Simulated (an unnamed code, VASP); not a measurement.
## KTaO3 in two plane-wave programs

Wanted: the spread between two codes on one cell, functional and k mesh.

Calculated with the unnamed code; plane waves, with VASP 6.6.1 beside it; zone-centre phonons at r2SCAN.

### 1. Set-up

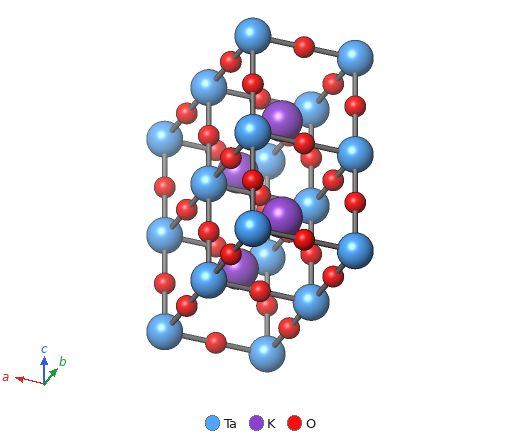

The starting structure, seen from a free direction (tantalum blue, potassium purple, oxygen red). 1×2×2 cells are drawn. Some periodic images of atoms are drawn too.

Coordinates:

```cif
data_structure
_symmetry_space_group_name_H-M 'P 1'
_symmetry_Int_Tables_number 1
_cell_length_a 3.9959
_cell_length_b 3.9959
_cell_length_c 3.9959
_cell_angle_alpha 90.000
_cell_angle_beta 90.000
_cell_angle_gamma 90.000
_cell_volume 63.80
loop_
_atom_site_label
_atom_site_type_symbol
_atom_site_fract_x
_atom_site_fract_y
_atom_site_fract_z
_atom_site_occupancy
Ta1 Ta 0.00000 0.00000 0.00000 1
K2 K 0.50000 0.50000 0.50000 1
O3 O 0.00000 0.00000 0.50000 1
O4 O 0.00000 0.50000 0.00000 1
O5 O 0.50000 0.00000 0.00000 1
```

### 2. VASP: zone-centre phonons, r2SCAN

Second derivatives magnify differences that forces hide, and they need a tight electronic threshold.

Lines of VASP's logs that name or quote its potential files are left out.

File INCAR:

```
SYSTEM = KTaO3
PREC = Accurate
ENCUT = 520
EDIFF = 1E-08
NELM = 100
ISMEAR = 0
SIGMA = 0.03
LREAL = .FALSE.
ALGO = Normal
METAGGA = R2SCAN
LASPH = .TRUE.
NBANDS = 25
LORBIT = 11
LWAVE = .FALSE.
LCHARG = .FALSE.
KPAR = 4
IBRION = 6
NFREE = 2
POTIM = 0.015
NSW = 1
ISIF = 2
```

File POSCAR:

```
KTaO3
1.0
    3.9958782954      0.0000000000      0.0000000000
    0.0000000000      3.9958782954      0.0000000000
    0.0000000000      0.0000000000      3.9958782954
Ta K O
1 1 3
Direct
    0.0000000000      0.0000000000      0.0000000000
    0.5000000000      0.5000000000      0.5000000000
    0.0000000000      0.0000000000      0.5000000000
    0.0000000000      0.5000000000      0.0000000000
    0.5000000000      0.0000000000      0.0000000000
```

File KPOINTS:

```
Automatic mesh
0
Gamma
6 6 6
0 0 0
```

Potentials, in the order of the species: Ta_pv, K_sv and O (PBE family, release 64).

On the command line:

```sh
mpirun -np 4 vasp_std
```

Numbers of over 12 decimals in the logs are rounded to 6 here.

Log:

```text
[banner, memory and clock lines left out]
running    4 mpi-ranks, on    1 nodes
 distrk:  each k-point on    1 cores,    4 groups
 distr:  one band on    1 cores,    1 groups

 POSCAR found type information on POSCAR TaK O
 POSCAR found :  3 types and       5 ions
|                                                                             |
|               ----> ADVICE to this user running VASP <----                  |
|                                                                             |
|     You enforced a specific xc type in the INCAR file but a different       |
|     [... a line on the potential file left out ...]
|     I HOPE YOU KNOW WHAT YOU ARE DOING!                                     |
|                                                                             |

 LDA part: xc-table for (None), standard interpolation
 POSCAR, INCAR and KPOINTS ok, starting setup
 FFT: planning ... GRIDC
 FFT: planning ... GRID_SOFT
 FFT: planning ... GRID
 WAVECAR not read
 entering main loop
       N       E                     dE             d eps       ncg     rms          rms(c)
DAV:   1     0.276592450089E+03    0.27659E+03   -0.21484E+04  1000   0.156E+03
DAV:   2    -0.882029222179E+02   -0.36480E+03   -0.35632E+03  1229   0.439E+02
DAV:   3    -0.106739217801E+03   -0.18536E+02   -0.18470E+02  1568   0.962E+01
DAV:   4    -0.107132048873E+03   -0.39283E+00   -0.39225E+00  1518   0.102E+01
DAV:   5    -0.107136729529E+03   -0.46807E-02   -0.46804E-02  1413   0.923E-01    0.344E+01
DAV:   6    -0.868179485887E+02    0.20319E+02   -0.26515E+01  1407   0.412E+01    0.123E+01
DAV:   7    -0.871372865417E+02   -0.31934E+00   -0.16403E+00  1233   0.839E+00    0.743E+00
DAV:   8    -0.872041586534E+02   -0.66872E-01   -0.55819E-01  1293   0.567E+00    0.213E+00
DAV:   9    -0.871630790023E+02    0.41080E-01   -0.15891E-01  1280   0.248E+00    0.416E-01
DAV:  10    -0.871641909954E+02   -0.11120E-02   -0.56918E-03  1355   0.614E-01    0.220E-01
DAV:  11    -0.871637520666E+02    0.43893E-03   -0.58324E-03  1302   0.454E-01    0.795E-02
DAV:  12    -0.871636616223E+02    0.90444E-04   -0.35353E-04  1364   0.131E-01    0.323E-02
DAV:  13    -0.871636526549E+02    0.89675E-05   -0.30859E-05  1351   0.364E-02    0.802E-03
DAV:  14    -0.871636508741E+02    0.17808E-05   -0.42312E-06  1302   0.120E-02    0.148E-03
DAV:  15    -0.871636507931E+02    0.80948E-07   -0.27370E-07  1543   0.334E-03    0.127E-03
DAV:  16    -0.871636508008E+02   -0.77080E-08   -0.13463E-08  1085   0.945E-04
   1 F= -.87163651E+02 E0= -.87163651E+02  d E =-.195543E-21
[... from here on, the cycles between the ionic steps are left out ...]
   2 F= -.87163481E+02 E0= -.87163481E+02  d E =-.669370E-18
   3 F= -.87163481E+02 E0= -.87163481E+02  d E =-.113363E-30
   4 F= -.87163151E+02 E0= -.87163151E+02  d E =-.331490E-21
   5 F= -.87163151E+02 E0= -.87163151E+02  d E =-.333111E-21
   6 F= -.87163083E+02 E0= -.87163083E+02  d E =-.374236E-21
   7 F= -.87163083E+02 E0= -.87163083E+02  d E =-.381462E-21
   8 F= -.87162411E+02 E0= -.87162411E+02  d E =-.372854E-21
 Finite differences progress:
  Degree of freedom:   4/  4
  Displacement:        1/  2
  Total:               7/  8
 bond charge predicted
       N       E                     dE             d eps       ncg     rms          rms(c)
DAV:   1    -0.871665987911E+02   -0.41878E-02   -0.41703E+00  2000   0.111E+01    0.351E-01
DAV:   2    -0.871628944833E+02    0.37043E-02   -0.56424E-02  2341   0.144E+00    0.174E-01
DAV:   3    -0.871623136352E+02    0.58085E-03   -0.30395E-03  2595   0.354E-01    0.751E-02
DAV:   4    -0.871623926113E+02   -0.78976E-04   -0.57612E-04  2475   0.138E-01    0.391E-02
DAV:   5    -0.871624084368E+02   -0.15826E-04   -0.28343E-05  2625   0.371E-02    0.172E-02
DAV:   6    -0.871624108869E+02   -0.24501E-05   -0.46859E-06  2547   0.174E-02    0.469E-03
DAV:   7    -0.871624109284E+02   -0.41523E-07   -0.68131E-07  2592   0.616E-03    0.156E-03
DAV:   8    -0.871624109787E+02   -0.50314E-07   -0.16511E-07  2533   0.298E-03    0.643E-04
DAV:   9    -0.871624109782E+02    0.52660E-09   -0.12984E-08  2254   0.822E-04
   9 F= -.87162411E+02 E0= -.87162411E+02  d E =-.498263E-21
 Finite differences progress:
  Degree of freedom:   4/  4
  Displacement:        2/  2
  Total:               8/  8
```

From OUTCAR (step 2):

```text
ion  position               nearest neighbor table
   1  0.000  0.000  0.000-   3 2.00   4 2.00   5 2.00   3 2.00   4 2.00   5 2.00   2 3.46   2 3.46
                             2 3.46   2 3.46   2 3.46   2 3.46   2 3.46   2 3.46
   2  0.500  0.500  0.500-   3 2.83   4 2.83   5 2.83   4 2.83   5 2.83   3 2.83   5 2.83   5 2.83
                             3 2.83   4 2.83   4 2.83   3 2.83   1 3.46   1 3.46   1 3.46   1 3.46
   3  0.000  0.000  0.500-   1 2.00   1 2.00   2 2.83   2 2.83   2 2.83   2 2.83
   4  0.000  0.500  0.000-   1 2.00   1 2.00   2 2.83   2 2.83   2 2.83   2 2.83
   5  0.500  0.000  0.000-   1 2.00   1 2.00   2 2.83   2 2.83   2 2.83   2 2.83

  LATTYP: Found a simple cubic cell.
 ALAT       =     3.9958782954

 Subroutine GETGRP returns: Found 48 space group operations
 (whereof 48 operations were pure point group operations)

The static configuration has the point symmetry O_h .

 Found     20 irreducible k-points:

   k-points           NKPTS =     20   k-points in BZ     NKDIM =     20   number of bands    NBANDS=     25

   dimension x,y,z NGX =    30 NGY =   30 NGZ =   30
   dimension x,y,z NGXF=    60 NGYF=   60 NGZF=   60

   ENCUT  =  520.0 eV  38.22 Ry    6.18 a.u.   7.43  7.43  7.43*2*pi/ulx,y,z

   NELECT =      38.0000    total number of electrons

 k-points in reciprocal lattice and weights: Automatic mesh
   0.00000000  0.00000000  0.00000000       0.005
   0.16666667  0.00000000  0.00000000       0.028
   0.33333333  0.00000000  0.00000000       0.028
   0.50000000  0.00000000  0.00000000       0.014
   0.16666667  0.16666667  0.00000000       0.056
   0.33333333  0.16666667  0.00000000       0.111
   0.50000000  0.16666667  0.00000000       0.056
   0.33333333  0.33333333  0.00000000       0.056
   0.50000000  0.33333333  0.00000000       0.056
[...]
0.50000000  0.50000000  0.33333333       0.028
   0.50000000  0.50000000  0.50000000       0.005

 average (electrostatic) potential at core
       1 -46.7503       2 -36.3828       3 -75.6397       4 -75.6373       5 -75.6373

 E-fermi :   1.5724

 k-point     1 :       0.0000    0.0000    0.0000
  band No.  band energies     occupation
    ...
     15       0.2934      2.00000
     16       0.2954      2.00000
     17       0.7249      2.00000
     18       0.7255      2.00000
     19       0.7255      2.00000
     20       3.9654      0.00000
     21       3.9675      0.00000
     22       3.9675      0.00000
     23       8.3849      0.00000
     24       8.3861      0.00000
    ...

 k-point     2 :       0.1667    0.0000    0.0000
  band No.  band energies     occupation
    ...
     15      -0.0816      2.00000
     16       0.0681      2.00000
     17       0.1781      2.00000
     18       0.6114      2.00000
     19       0.6124      2.00000
     20       4.0038      0.00000
     21       4.7365      0.00000
     22       4.7374      0.00000
     23       8.3947      0.00000
     24       9.0452      0.00000
    ...

 k-point     3 :       0.3333    0.0000    0.0000
  band No.  band energies     occupation
    ...
     15      -0.7120      2.00000
     16      -0.5517      2.00000
     17      -0.0436      2.00000
     18       0.5250      2.00000
     19       0.5260      2.00000
     20       4.0788      0.00000
     21       6.0982      0.00000
     22       6.0983      0.00000
     23       8.4090      0.00000
     24       9.9071      0.00000
    ...

 POSITION                                       TOTAL-FORCE (eV/Angst)
 -----------------------------------------------------------------------------------
      0.00000      0.00000      0.00000        -0.000000      0.000000      0.005634
      1.99794      1.99794      1.99794        -0.000000      0.000000     -0.010866
      0.00000      0.00000      1.98294         0.000000      0.000000      0.168314
      0.00000      1.99794      0.00000        -0.000000      0.000000     -0.081541
      1.99794      0.00000      0.00000         0.000000      0.000000     -0.081541
 -----------------------------------------------------------------------------------
    total drift:                               -0.000001     -0.000000     -0.003837

  FREE ENERGIE OF THE ION-ELECTRON SYSTEM (eV)
  ---------------------------------------------------
  free  energy   TOTEN  =       -87.1624109782 eV

  energy  without entropy=      -87.1624109782  energy(sigma->0) =      -87.16241098

 Eigenvectors and eigenvalues of the dynamical matrix
 ----------------------------------------------------

   1 f  =   15.991653 THz   100.478517 2PiTHz  533.424116 cm-1    66.136132 meV
             X         Y         Z           dx          dy          dz
      0.000000  0.000000  0.000000     0.002726   -0.001469    0.000000
      1.997939  1.997939  1.997939    -0.007532    0.004058   -0.000000
      0.000000  0.000000  1.997939    -0.361225    0.194613    0.000000
      0.000000  1.997939  0.000000    -0.361225   -0.386258    0.000000
      1.997939  0.000000  0.000000     0.716943    0.194613   -0.000000

   2 f  =   15.991653 THz   100.478517 2PiTHz  533.424116 cm-1    66.136132 meV
             X         Y         Z           dx          dy          dz
      0.000000  0.000000  0.000000    -0.000000    0.000000    0.003096
      1.997939  1.997939  1.997939     0.000000   -0.000000   -0.008556
      0.000000  0.000000  1.997939     0.000000   -0.000000    0.814372
      0.000000  1.997939  0.000000     0.000000    0.000000   -0.410314
      1.997939  0.000000  0.000000    -0.000000   -0.000000   -0.410314

   3 f  =   15.991653 THz   100.478517 2PiTHz  533.424116 cm-1    66.136132 meV
             X         Y         Z           dx          dy          dz
      0.000000  0.000000  0.000000     0.001469    0.002726   -0.000000
      1.997939  1.997939  1.997939    -0.004058   -0.007532   -0.000000
      0.000000  0.000000  1.997939    -0.194613   -0.361225   -0.000000
      0.000000  1.997939  0.000000    -0.194613    0.716943    0.000000
      1.997939  0.000000  0.000000     0.386258   -0.361225    0.000000

   4 f  =    8.184880 THz    51.427115 2PiTHz  273.018196 cm-1    33.849927 meV
             X         Y         Z           dx          dy          dz
      0.000000  0.000000  0.000000     0.000000    0.000000   -0.000000
      1.997939  1.997939  1.997939    -0.000000   -0.000000    0.000000
      0.000000  0.000000  1.997939     0.051542    0.077473    0.000000
      0.000000  1.997939  0.000000    -0.051542    0.000000    0.700957
      1.997939  0.000000  0.000000     0.000000   -0.077473   -0.700957

   5 f  =    8.184880 THz    51.427115 2PiTHz  273.018196 cm-1    33.849927 meV
             X         Y         Z           dx          dy          dz
      0.000000  0.000000  0.000000     0.000000    0.000000    0.000000
      1.997939  1.997939  1.997939    -0.000000   -0.000000   -0.000000
      0.000000  0.000000  1.997939     0.544051    0.442828   -0.000000
      0.000000  1.997939  0.000000    -0.544051    0.000000   -0.088948
      1.997939  0.000000  0.000000     0.000000   -0.442828    0.088948

   6 f  =    8.184880 THz    51.427115 2PiTHz  273.018196 cm-1    33.849927 meV
             X         Y         Z           dx          dy          dz
      0.000000  0.000000  0.000000     0.000000   -0.000000    0.000000
      1.997939  1.997939  1.997939    -0.000000    0.000000   -0.000000
      0.000000  0.000000  1.997939     0.448723   -0.545803    0.000000
      0.000000  1.997939  0.000000    -0.448723   -0.000000    0.027330
      1.997939  0.000000  0.000000    -0.000000    0.545803   -0.027330

   7 f  =    5.792632 THz    36.396183 2PiTHz  193.221418 cm-1    23.956392 meV
             X         Y         Z           dx          dy          dz
      0.000000  0.000000  0.000000    -0.001220    0.054408   -0.221362
      1.997939  1.997939  1.997939     0.004859   -0.216714    0.881717
      0.000000  0.000000  1.997939    -0.001102    0.049143   -0.191373
      0.000000  1.997939  0.000000    -0.001102    0.047037   -0.199942
      1.997939  0.000000  0.000000    -0.001055    0.049143   -0.199942

   8 f  =    5.792632 THz    36.396183 2PiTHz  193.221418 cm-1    23.956392 meV
             X         Y         Z           dx          dy          dz
      0.000000  0.000000  0.000000    -0.086761    0.204593    0.050764
      1.997939  1.997939  1.997939     0.345583   -0.814924   -0.202201
      0.000000  0.000000  1.997939    -0.078366    0.184796    0.043887
      0.000000  1.997939  0.000000    -0.078366    0.176876    0.045852
      1.997939  0.000000  0.000000    -0.075007    0.184796    0.045852

   9 f  =    5.792632 THz    36.396183 2PiTHz  193.221418 cm-1    23.956392 meV
             X         Y         Z           dx          dy          dz
      0.000000  0.000000  0.000000    -0.210793   -0.084524   -0.019613
      1.997939  1.997939  1.997939     0.839621    0.336672    0.078122
      0.000000  0.000000  1.997939    -0.190396   -0.076345   -0.016956
      0.000000  1.997939  0.000000    -0.190396   -0.073073   -0.017715
      1.997939  0.000000  0.000000    -0.182236   -0.076345   -0.017715

  10 f  =    1.425861 THz     8.958948 2PiTHz   47.561600 cm-1     5.896884 meV
             X         Y         Z           dx          dy          dz
      0.000000  0.000000  0.000000     0.483627   -0.125319    0.040432
      1.997939  1.997939  1.997939    -0.193012    0.050014   -0.016136
      0.000000  0.000000  1.997939    -0.466486    0.120878   -0.039622
      0.000000  1.997939  0.000000    -0.466486    0.122808   -0.038999
      1.997939  0.000000  0.000000    -0.473936    0.120878   -0.038999

  11 f  =    1.425861 THz     8.958948 2PiTHz   47.561600 cm-1     5.896884 meV
             X         Y         Z           dx          dy          dz
      0.000000  0.000000  0.000000    -0.125648   -0.485228   -0.001035
      1.997939  1.997939  1.997939     0.050145    0.193651    0.000413
      0.000000  0.000000  1.997939     0.121195    0.468030    0.001014
      0.000000  1.997939  0.000000     0.121195    0.475505    0.000998
      1.997939  0.000000  0.000000     0.123130    0.468030    0.000998

  12 f  =    1.425861 THz     8.958948 2PiTHz   47.561600 cm-1     5.896884 meV
             X         Y         Z           dx          dy          dz
      0.000000  0.000000  0.000000    -0.039399    0.009137    0.499599
      1.997939  1.997939  1.997939     0.015724   -0.003646   -0.199386
      0.000000  0.000000  1.997939     0.038003   -0.008813   -0.489587
      0.000000  1.997939  0.000000     0.038003   -0.008954   -0.481892
      1.997939  0.000000  0.000000     0.038610   -0.008813   -0.481892

  13 f/i=    0.077724 THz     0.488357 2PiTHz    2.592606 cm-1     0.321442 meV
             X         Y         Z           dx          dy          dz
      0.000000  0.000000  0.000000    -0.454410    0.601731   -0.358084
      1.997939  1.997939  1.997939    -0.200383    0.265348   -0.157906
      0.000000  0.000000  1.997939    -0.128255    0.169835   -0.102141
      0.000000  1.997939  0.000000    -0.128255    0.171640   -0.101067
      1.997939  0.000000  0.000000    -0.129617    0.169835   -0.101067

  14 f/i=    0.077724 THz     0.488357 2PiTHz    2.592606 cm-1     0.321442 meV
             X         Y         Z           dx          dy          dz
      0.000000  0.000000  0.000000    -0.231937    0.273433    0.753812
      1.997939  1.997939  1.997939    -0.102278    0.120577    0.332412
      0.000000  0.000000  1.997939    -0.065463    0.077175    0.215020
      0.000000  1.997939  0.000000    -0.065463    0.077995    0.212759
      1.997939  0.000000  0.000000    -0.066158    0.077175    0.212759

  15 f/i=    0.077724 THz     0.488357 2PiTHz    2.592606 cm-1     0.321442 meV
             X         Y         Z           dx          dy          dz
      0.000000  0.000000  0.000000     0.660689    0.509850    0.018344
      1.997939  1.997939  1.997939     0.291347    0.224831    0.008089
      0.000000  0.000000  1.997939     0.186476    0.143902    0.005233
      0.000000  1.997939  0.000000     0.186476    0.145431    0.005178
      1.997939  0.000000  0.000000     0.188457    0.143902    0.005178

 ELASTIC MODULI CONTR FROM IONIC RELAXATION (kBar)
 Direction    XX          YY          ZZ          XY          YZ          ZX
 --------------------------------------------------------------------------------
 XX           0.0000      0.0000      0.0000      0.0000      0.0000      0.0000
 YY           0.0000      0.0000      0.0000      0.0000      0.0000      0.0000
 ZZ           0.0000      0.0000      0.0000      0.0000      0.0000      0.0000
 XY           0.0000      0.0000      0.0000      0.0000      0.0000      0.0000
 YZ           0.0000      0.0000      0.0000      0.0000      0.0000      0.0000
 ZX           0.0000      0.0000      0.0000      0.0000      0.0000      0.0000
 --------------------------------------------------------------------------------

 total charge
# of ion       s       p       d       tot
------------------------------------------
    1        0.359   6.351   2.002   8.712
    2        1.963   5.701   0.044   7.708
    3        1.566   3.545   0.000   5.111
    4        1.566   3.545   0.000   5.111
    5        1.566   3.545   0.000   5.111
--------------------------------------------------
tot          7.021  22.686   2.046  31.753

[... 3 further parts left out ...]
```

(Continued in part 2 of 2.)

[Lines on the potential files, build, host, timing and source positions are cut from VASP's logs without a mark.]

[Logs are printed without paths, hosts, clocks, repeated set-up lines and the standing remarks that a program may print on its own settings, such as how far it seeks lower states.]

[Hosts, paths, dates, database ids (printed as entryN), source tags and the programs' standing remarks are cut or masked in the printed files.]
